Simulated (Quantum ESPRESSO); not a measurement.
# The O K absorption edge of TaAgO₃

TaAgO₃ in the trigonal space group R3c; a = 5.528 Å and c = 13.716 Å. The absorbing O atom has two Ta at 1.94 to 2.03 Å as nearest neighbours. Quantum ESPRESSO's XSpectra gave the spectrum, with LDA and dipole transitions into the empty bands. One of the 10 atoms of the repeated cell carries a full core hole. The lines are broadened by a Lorentzian of 0.4 eV half width that widens to 1.75 eV at 25 eV.

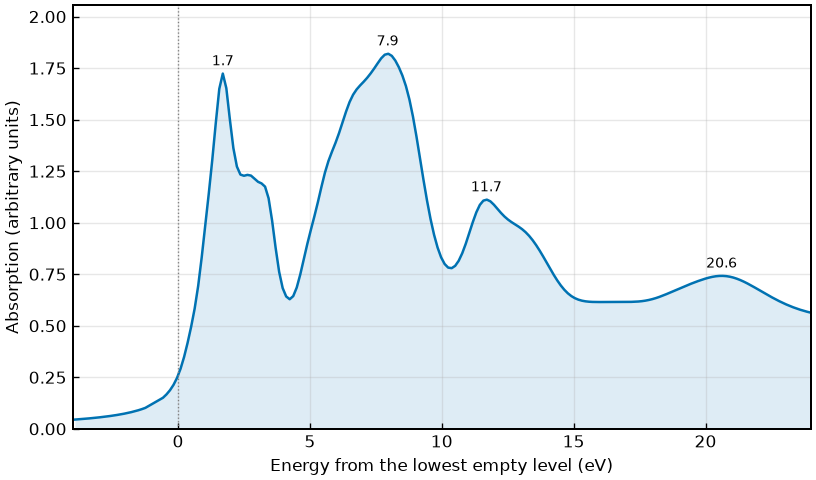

The curve maps the empty p states around the O atom, as the electron comes from a 1s level. The curve peaks 7.9 eV above the lowest empty level, with others at 1.7 eV, 11.7 eV and 20.6 eV. Half of the greatest height is reached at 1.0 eV. With holes 5.5 Å apart the shape may not be converged with the size of the cell.

Values given without a source come from calculations.

Run times and hardware (LDA, TaAgO3, 10 atoms, cutoff 50 Ry), all on 4 MPI ranks of AMD EPYC 9R14 (Zen 4), shared host:

| program | run | k-mesh | core hole | wall time |
| --- | --- | --- | --- | --- |
| Quantum ESPRESSO's pw.x | SCF | 6×6×6 | – | 2.2 min |
| Quantum ESPRESSO's pw.x | SCF | 5×5×5 | FCH | 96 s |
| Quantum ESPRESSO's xspectra.x | absorption spectrum | 6×6×6 | FCH | 3.2 min |

Each time is that of one step. Some steps read the files of earlier runs, which need not all be listed here.

[This study's Quantum ESPRESSO runs used version 7.5.]
